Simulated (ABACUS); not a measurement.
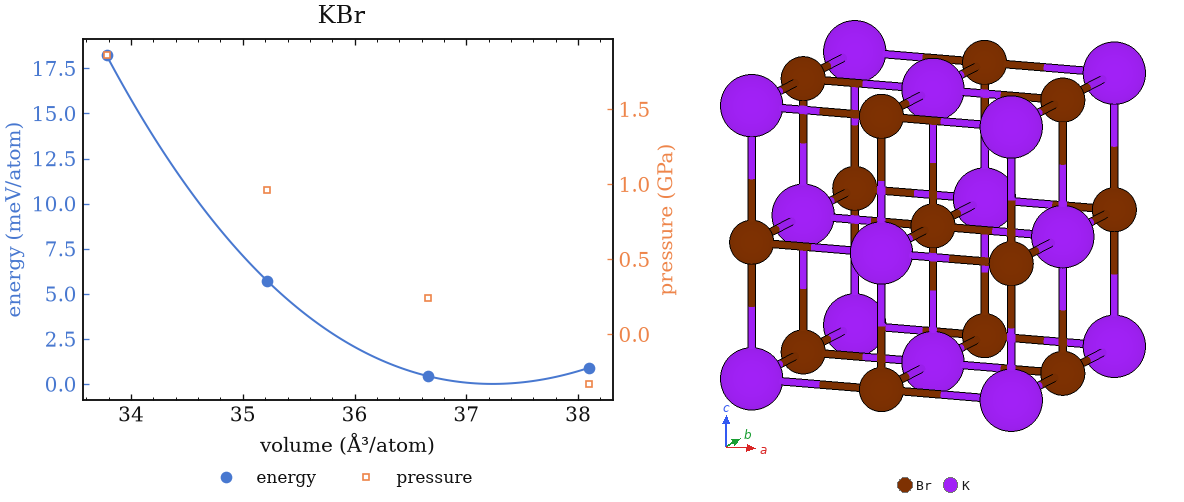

Caption: Energy and pressure against volume for KBr, space group Fm-3m (No. 225). The conventional cell is drawn beside the plot.

A third-order Birch–Murnaghan fit gives V0 = 37.23 Å³/atom, B0 = 15 GPa and B′ = 5.0. The energy is 18.23 meV/atom at volume 33.78 Å³/atom and 0.89 meV/atom at 38.09 Å³/atom; the lowest computed point is at volume 36.66 Å³/atom (0.44 meV/atom). The pressure falls from 1.86 GPa at volume 33.78 Å³/atom to −0.33 GPa at 38.09 Å³/atom, and changes sign near 37.3 Å³/atom.

Method: DFT in plane waves or numerical atomic orbitals with pseudopotentials, spinors without magnetism; energies at scaled volumes of the given cell, shape and fractions fixed, counted from the fit's minimum, third-order Birch-Murnaghan fit (ABACUS 3.10.1). Level: PBE, spin-orbit coupling, no spin polarisation.

```tsv
setting	value
k mesh	4×4×4
occupations	Fermi–Dirac
smearing width	0.05 eV
potentials	PseudoDojo NC FR 0.4 PBE standard
wave cutoff	1361 eV
density cutoff	5442 eV
program settings	basis DZP
```

Cell as given: a = 4.667 Å, b = 4.667 Å, c = 4.667 Å, α = 60.00°, β = 60.00°, γ = 60.00°; 2 atoms.

Note: home made orbitals.

Timing: 4 of the runs behind this (PBE equation of state with spin-orbit coupling; inputs of 2 atoms) needed 32 to 36 s of wall time each, on 4 MPI ranks of Intel Xeon Platinum 8259CL (Skylake/Cascade Lake). The hosts were shared, so the times are rough.
